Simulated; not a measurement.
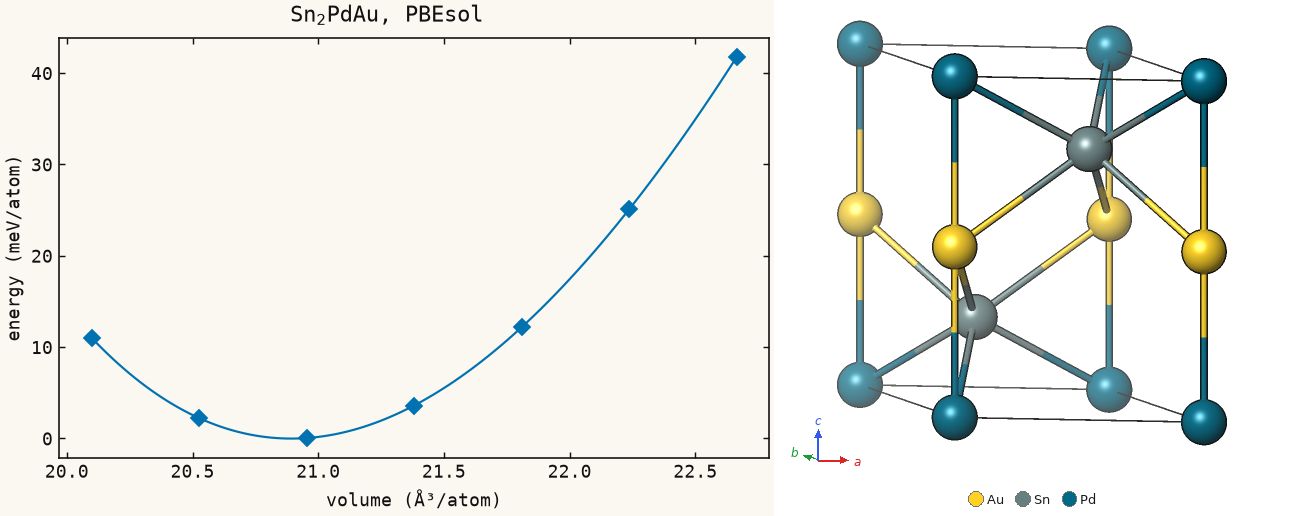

Computed with an electronic-structure code: all-electron LAPW DFT, no spin polarisation; energies at scaled volumes of the given cell, shape and fractions fixed, counted from the fit's minimum, third-order Birch-Murnaghan fit. Level: PBEsol.

```tsv
setting	value
k mesh	7×7×5
occupations	Fermi–Dirac
smearing width	0.05 eV
potentials	all electron LAPW, scalar relativistic
program settings	basis error eV/atom 0.001
```

Cell as given: a = 4.163 Å, b = 4.163 Å, c = 5.698 Å, α = 90.00°, β = 90.00°, γ = 120.00°; 4 atoms.

**Figure.** Energy against volume for Sn₂PdAu, space group P-3m1 (No. 164). The conventional cell is drawn beside the plot.

A third-order Birch–Murnaghan fit gives V0 = 20.89 Å³/atom, B0 = 107 GPa and B′ = 5.8. The energy is 11.04 meV/atom at volume 20.10 Å³/atom and 41.72 meV/atom at 22.66 Å³/atom; the lowest computed point is at volume 20.95 Å³/atom (0.06 meV/atom), in a single well.

Keep in mind: spin-orbit coupling left out, heavy elements; shape and atomic fractions are frozen while scaling, which makes layered, chain and framework solids too stiff.

Timing: the PBEsol equation of state behind this (4 atoms in its input) needed 2.8 min on 2 threads of Arm Neoverse V2. The host was shared, and the program was a development build.
